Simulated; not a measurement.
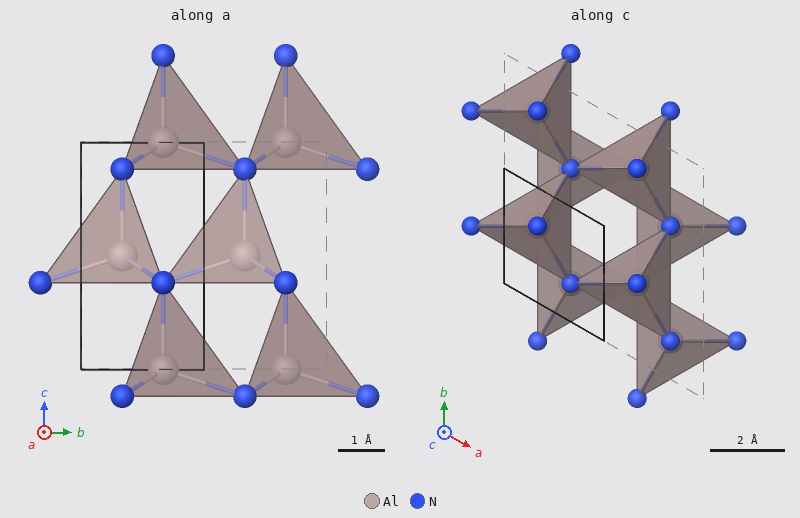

We look at a polyhedral model of the crystal along the a axis and along the c axis. One conventional unit cell is drawn solid; the view covers 2×2×1 cells. Some neighbours outside the box are added.

AlN, space group P6_3mc (No. 186), a = 3.13 Å, b = 3.13 Å, c = 5.02 Å, α = 90.00°, β = 90.00°, γ = 120.00°.

Method used: unnamed code, DFT r2SCAN, scalar-relativistic, plane waves, PAW. It ran with a kinetic-energy cutoff of 500 eV, k-points on a 12×12×6 grid, Gaussian smearing of 0.02 eV, no spin polarisation.

Question: What is the electronic character?

Answer: An insulator at this level, with a gap of 4.67 eV on the k-mesh (the true edges may lie between mesh points, so the gap can be somewhat smaller).

The model was built from a structure as deposited in the Crystallography Open Database. Earlier steps of the study, as a rule a relaxation of our own, may have changed the cell and positions, so they can lie some per cent off the listed ones. It went into a calculation with the program.

A run of the calculation behind this (4 atoms in its input, 2 SCF iterations) took 13 s of wall time on one thread of Intel Xeon at 2.7 GHz, with a peak memory of 0.42 GiB. The host was shared, so the time is rough. The program was a development build.
